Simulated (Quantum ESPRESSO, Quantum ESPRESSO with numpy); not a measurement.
# Cd2SeS: electron conductivity mass against V/V0, fitted and tested on a withheld row

System: Cd2SeS, 2 Cd, 1 Se and 1 S in the cell, space group P3m1. Cell as run: a = 4.215, b = 4.215, c = 6.882 Å, angles 90.0, 90.0, 120.0°, 4 atoms. From the study “Cd2SeS: band edges against volume”.

Method: DFT PBEsol, scalar-relativistic, plane waves, GBRV ultrasoft pseudopotentials (Quantum ESPRESSO 7.5). Settings shared by all rows: cutoff 40 Ry, 9×9×4 k-mesh. A parabola through the 5 volumes nearest rest with the conduction minimum at Γ gives dE_g/dlnV = -1.88 eV at V/V0 = 1, and the pressures give a bulk modulus of 56 GPa there, so the gap moves by 33 meV/GPa. Semilocal functionals usually give gaps that are too small, and light masses that are too light along with them. Spin–orbit coupling is left out, which can shift and split bands of the heavier elements.

Results; the value marked ? is withheld:

```tsv
V/V0	electron conductivity mass (m_e)
0.88	0.0979
0.91	0.0933
0.94	0.0885
0.96	0.0853
0.98	0.0820
1	0.0788
1.02	0.0753
1.04	?
1.06	0.0688
```

Q: What electron conductivity mass should the row at V/V0 = 1.04 hold? Fit a suitable law to the other rows.

**Law.** The mass of a Γ valley follows the gap, which moves smoothly with u = ln(V/V0), so a parabola in u serves. In symbols, m* = c0 + c1 u + c2 u², with electron conductivity mass in m_e.

**Fit.** Least squares on 8 rows gives c0 = 0.078738, c1 = -0.164785 and c2 = -0.114502.

```tsv
V/V0	computed	fit	computed − fit
0.88	0.0979	0.09793	-0.00003
0.91	0.0933	0.09326	0.00004
0.94	0.0885	0.08850	0.00000
0.96	0.0853	0.08527	0.00003
0.98	0.0820	0.08202	-0.00002
1	0.0788	0.07874	0.00006
1.02	0.0753	0.07543	-0.00013
1.06	0.0688	0.06875	0.00005
```

At V0 the mass is 0.0787 mₑ and changes by -2.1 % for each per cent of volume.

**Prediction.** At V/V0 = 1.04 the law predicts 0.07210 m_e. The computed value is 0.0722 m_e, 0.00010 above the prediction (0.1 % of it). The row lies between fitted rows, so this is an interpolation. The miss is 1.7 times the rms residual of the fit, 0.00006.

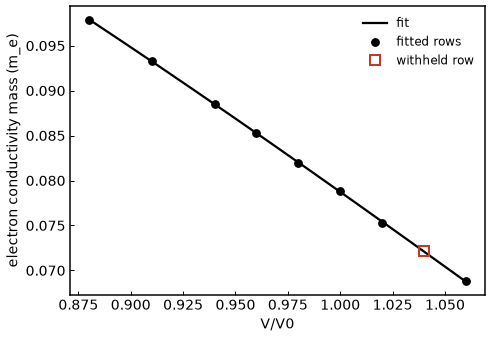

The rows, the fitted law and the withheld row.

Wall times in the study that this comes from, which may hold more runs than are used here (Quantum ESPRESSO's pw.x, PBEsol, Cd2SeS, 4 atoms, cutoff 40 Ry), all on 4 MPI ranks of Arm Neoverse V1, shared host:

| run | k-mesh | dense mesh | runs | wall time |
| --- | --- | --- | --- | --- |
| SCF | 6×6×4 | – | 1 | 14 s |
| cell relaxation | 9×9×4 | – | 10 | 64 s to 5.4 min each |
| SCF | 9×9×4 | – | 1 | 31 s |
| states at fixed density | 12×12×6 | 12×12×6 | 9 | 38 s to 2.1 min each |
| bands at fixed density | – | – | 18 | 29 to 56 s each |

Each time is that of one step. Some steps read the files of earlier runs, which need not all be listed here.

[Launcher and loader lines and one remark on files are left out of these logs.]

[Logs are printed without paths, hosts, clocks, repeated set-up lines and the standing remarks that a program may print on its own settings, such as how far it seeks lower states.]

[Hosts, paths, dates, database ids (printed as entryN), source tags and the programs' standing remarks are cut or masked in the printed files.]
